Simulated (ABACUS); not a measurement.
# Rh: single-point calculation at one volume of an equation of state (part 1 of 2)

- system: Rh (Fm-3m, 1 atom in the cell)
- method: Kohn-Sham DFT of a periodic cell, PBE, PseudoDojo NC SR 0.4.1 PBE standard, no spin polarisation (ABACUS 3.10.1)

The structure derives from an entry of the Crystallography Open Database. It belongs to a series of runs on one base structure; here: volume scaled by 0.96.

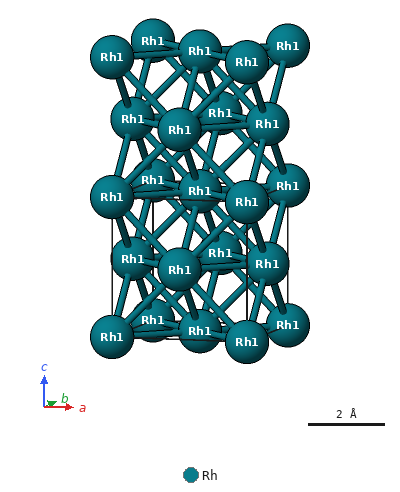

The structure (ball-and-stick view of the cell 4 times as large as that of the calculation, set on its symmetry axes, repeated 1 × 1 × 2, seen slightly off an axis; atoms are numbered from 1 in the order of the input).

**The input**
```
INPUT_PARAMETERS
suffix              Rh
calculation         scf
basis_type          lcao
pseudo_dir          ./
orbital_dir         ./
symmetry            1
dft_functional      pbe
ecutwfc             100
pseudo_rcut         10
nspin               1
nbands              10
ks_solver           genelpa
smearing_method     fd
smearing_sigma      0.00367493
scf_thr             1e-07
scf_nmax            100
mixing_type         broyden
mixing_beta         0.7
cal_force           1
cal_stress          1
out_mul             1
```

**File STRU**
```
ATOMIC_SPECIES
Rh 102.9055 Rh.upf

NUMERICAL_ORBITAL
Rh_confined-atom_7au_2s1p1d.orb

LATTICE_CONSTANT
1.8897261246

LATTICE_VECTORS
0.0000000000 1.8722002341 1.8722002341
1.8722002341 0.0000000000 1.8722002341
1.8722002341 1.8722002341 0.0000000000

ATOMIC_POSITIONS
Direct

Rh
0.0
1
0.0000000000 0.0000000000 0.0000000000 1 1 1
```

**File KPT**
```
K_POINTS
0
Gamma
12 12 12 0 0 0
```

Run as:
```bash
OMP_NUM_THREADS=1 mpirun -np 4 abacus > log
```

**The program's output**
```
ABACUS v3.10.1

               Atomic-orbital Based Ab-initio Computation at UStc

 ------------------------------------------------------------------------------------

 READING GENERAL INFORMATION
                           global_out_dir = OUT.Rh/
                           global_in_card = INPUT
                               pseudo_dir = ./
                              orbital_dir = ./
                                    DSIZE = 4
                                    GSIZE = 1

 READING UNITCELL INFORMATION
                                    ntype = 1
                  lattice constant (Bohr) = 1.88973
              lattice constant (Angstrom) = 1

 READING ATOM TYPE 1
                               atom label = Rh
                      L=0, number of zeta = 2
                      L=1, number of zeta = 1
                      L=2, number of zeta = 1
             number of atom for this type = 1

                        TOTAL ATOM NUMBER = 1
DIRECT COORDINATES
    atom                   x                   y                   z     mag                  vx                  vy                  vz
taud_Rh1            0.0000000000        0.0000000000        0.0000000000  0.0000        0.0000000000        0.0000000000        0.0000000000

                          Volume (Bohr^3) = 88.5694
                             Volume (A^3) = 13.1246

 Lattice vectors: (Cartesian coordinate: in unit of a_0)
                   +0             +1.8722             +1.8722
              +1.8722                  +0             +1.8722
              +1.8722             +1.8722                  +0
 Reciprocal vectors: (Cartesian coordinate: in unit of 2 pi/a_0)
            -0.267065           +0.267065           +0.267065
            +0.267065           -0.267065           +0.267065
            +0.267065           +0.267065           -0.267065
 The esolver type has been set to : ksdft_lcao

                PAO radial cut off (Bohr) = 10

 Read in pseudopotential file is Rh.upf
                     pseudopotential type = NC
          exchange-correlation functional = PBE
                 nonlocal core correction = 1
                        valence electrons = 17
                                     lmax = 2
                           number of zeta = 4
                     number of projectors = 6
                           L of projector = 0
                           L of projector = 0
                           L of projector = 1
                           L of projector = 1
                           L of projector = 2
                           L of projector = 2
     initial pseudo atomic orbital number = 10

 SETUP THE ELECTRONS NUMBER
            electron number of element Rh = 17
      total electron number of element Rh = 17
            AUTOSET number of electrons:  = 17
                           occupied bands = 9
                                   NLOCAL = 10
                                   NBANDS = 10
                                   NBANDS = 10
                                   NLOCAL = 10

%%%%%%%%%%%%%%%%%%%%%%%%%%%%%%%%%%%%%%%%%%%%%%%%%%%%%%%%%%%%%%%%%%%%%%%%%%%%%%%%%%%%%%%%%%%%%%%%%%%%%%%%%%
 Warning: the number of valence electrons in pseudopotential > 9 for Rh: [Kr] 4d8 5s1
 Pseudopotentials with additional electrons can yield (more) accurate outcomes, but may be less efficient.
 If you're confident that your chosen pseudopotential is appropriate, you can safely ignore this warning.
%%%%%%%%%%%%%%%%%%%%%%%%%%%%%%%%%%%%%%%%%%%%%%%%%%%%%%%%%%%%%%%%%%%%%%%%%%%%%%%%%%%%%%%%%%%%%%%%%%%%%%%%%%

 SETUP THE PLANE WAVE BASIS
 energy cutoff for charge/potential (unit:Ry) = 400
            fft grid for charge/potential = [ 32, 32, 32 ]
                        fft grid division = [ 4, 4, 4 ]
        big fft grid for charge/potential = [ 8, 8, 8 ]
                                     nbxx = 128
                                     nrxx = 8192

 SETUP PLANE WAVES FOR CHARGE/POTENTIAL
                    number of plane waves = 12039
                         number of sticks = 685

 PARALLEL PW FOR CHARGE/POTENTIAL
     PROC   COLUMNS(POT)             PW
        1            171           3009
        2            171           3010
        3            172           3011
        4            171           3009
 --------------- sum -------------------
        4            685          12039
                            number of |g| = 170
                                  max |g| = 36.1612
                                  min |g| = 0

----------- Double Check Mixing Parameters Begin ------------
mixing_type: broyden
mixing_beta: 0.7
mixing_gg0: 1
mixing_gg0_min: 0.1
mixing_ndim: 8
----------- Double Check Mixing Parameters End ------------

 LATTICE VECTORS: (CARTESIAN COORDINATE: IN UNIT OF A0)
                   +0             +1.8722             +1.8722
              +1.8722                  +0             +1.8722
              +1.8722             +1.8722                  +0
                       right hand lattice = 1
                                   NORM_A = 2.64769
                                   NORM_B = 2.64769
                                   NORM_C = 2.64769
                           ALPHA (DEGREE) = 60
                           BETA  (DEGREE) = 60
                           GAMMA (DEGREE) = 60

 The lattice vectors have been changed (STRU_SIMPLE.cif)

(for optimal symmetric configuration:)
                             BRAVAIS TYPE = 3
                     BRAVAIS LATTICE NAME = 03. Cubic F (face-centered)
                                    ibrav = 3
                                    IBRAV = 3
                                  BRAVAIS = FACE CENTERED CUBIC
                       LATTICE CONSTANT A = 3.7444
Original cell was already a primitive cell.
                        ROTATION MATRICES = 48
              PURE POINT GROUP OPERATIONS = 48
                   SPACE GROUP OPERATIONS = 48
                              POINT GROUP = O_h
               POINT GROUP IN SPACE GROUP = O_h

 SETUP K-POINTS
                                    nspin = 1
                   Input type of k points = Monkhorst-Pack(Gamma)
                                   nkstot = 1728
                       right hand lattice = 1
(for reciprocal lattice: )
                             BRAVAIS TYPE = 2
                     BRAVAIS LATTICE NAME = 02. Cubic I (body-centered)
                                    ibrav = 2
                       right hand lattice = 1
(for k-lattice: )
                             BRAVAIS TYPE = 2
                     BRAVAIS LATTICE NAME = 02. Cubic I (body-centered)
                                    ibrav = 2
                       right hand lattice = 1
                        ROTATION MATRICES = 48
                               nkstot_ibz = 72
K-POINTS REDUCTION ACCORDING TO SYMMETRY
     IBZ    DIRECT_X    DIRECT_Y    DIRECT_Z  WEIGHT  ibz2bz
       1  0.00000000  0.00000000  0.00000000  0.0006       0
       2  0.08333333  0.08333333  0.08333333  0.0046       1
       3  0.16666667  0.16666667  0.16666667  0.0046       2
       4  0.25000000  0.25000000  0.25000000  0.0046       3
       5  0.33333333  0.33333333  0.33333333  0.0046       4
       6  0.41666667  0.41666667  0.41666667  0.0046       5
       7  0.50000000  0.50000000  0.50000000  0.0023       6
       8  0.08333333  0.08333333  0.00000000  0.0035      13
       9  0.16666667  0.16666667  0.08333333  0.0139      14
      10  0.25000000  0.25000000  0.16666667  0.0139      15
      11  0.33333333  0.33333333  0.25000000  0.0139      16
      12  0.41666667  0.41666667  0.33333333  0.0139      17
      13  0.50000000  0.50000000  0.41666667  0.0139      18
      14  0.50000000  0.41666667  0.41666667  0.0139      19
      15  0.41666667  0.33333333  0.33333333  0.0139      20
      16  0.33333333  0.25000000  0.25000000  0.0139      21
      17  0.25000000  0.16666667  0.16666667  0.0139      22
      18  0.16666667  0.08333333  0.08333333  0.0069      23
      19  0.16666667  0.16666667  0.00000000  0.0035      26
      20  0.25000000  0.25000000  0.08333333  0.0139      27
      21  0.33333333  0.33333333  0.16666667  0.0139      28
      22  0.41666667  0.41666667  0.25000000  0.0139      29
      23  0.50000000  0.50000000  0.33333333  0.0139      30
      24 -0.41666667  0.41666667  0.41666667  0.0139      31
      25  0.50000000  0.33333333  0.33333333  0.0139      32
      26  0.41666667  0.25000000  0.25000000  0.0139      33
      27  0.33333333  0.16666667  0.16666667  0.0069      34
      28  0.25000000  0.25000000  0.00000000  0.0035      39
      29  0.33333333  0.33333333  0.08333333  0.0139      40
      30  0.41666667  0.41666667  0.16666667  0.0139      41
[... 42 further k points ...]

                               nkstot now = 72
[... K-POINTS DIRECT COORDINATES: 72 rows ...]

           k-point number in this process = 72
       minimum distributed K point number = 72
[... stars of the k points ...]

[... K-POINTS CARTESIAN COORDINATES: 72 rows ...]

[... K-POINTS DIRECT COORDINATES: 72 rows ...]

 SETUP PLANE WAVES FOR WAVE FUNCTIONS
     energy cutoff for wavefunc (unit:Ry) = 100
              fft grid for wave functions = [ 32, 32, 32 ]
                    number of plane waves = 2109
                         number of sticks = 211

 PARALLEL PW FOR WAVE FUNCTIONS
     PROC   COLUMNS(POT)             PW
        1             53            529
        2             52            526
        3             53            526
        4             53            528
 --------------- sum -------------------
        4            211           2109

 SET NONLOCAL PSEUDOPOTENTIAL PROJECTORS
 max number of nonlocal projetors among all species is 6

 -------------------------------------------
 SELF-CONSISTENT
 -------------------------------------------

 SETUP SEARCHING RADIUS FOR PROGRAM TO SEARCH ADJACENT ATOMS
                  longest orb rcut (Bohr) = 7
   longest nonlocal projector rcut (Bohr) = 1.42
                     search radius (Bohr) = 16.8
              searching radius is (Bohr)) = 16.8
         searching radius unit is (Bohr)) = 1.89
                         PeriodicBoundary = 1
                        Radius(unit:lat0) = 8.91
                                   glayer = [ 6, 6, 6 ]
                             glayer_minus = [ 5, 5, 5 ]

Find the coordinate range of the input atom(unit:lat0).
                                  min_tau = [ -18.7, -18.7, -18.7 ]
                                  max_tau = [ 18.7, 18.7, 18.7 ]
                                BoxNumber = [ 11, 11, 11 ]

 SETUP EXTENDED REAL SPACE GRID FOR GRID INTEGRATION
                          real space grid = [ 32, 32, 32 ]
                 big cell numbers in grid = [ 8, 8, 8 ]
             meshcell numbers in big cell = [ 4, 4, 4 ]
                        extended fft grid = [ 14, 14, 14 ]
                dimension of extened grid = [ 37, 37, 37 ]
                            UnitCellTotal = 125
              Atom number in sub-FFT-grid = 1
    Local orbitals number in sub-FFT-grid = 10
                                ParaV.nnr = 3525
                                 init_chg = atomic

 LCAO ALGORITHM --------------- ION=   1  ELEC=   1--------------------------------

 Density error is 0.0142003743906
----------------------------------------------------------
     Energy           Rydberg                 eV
```
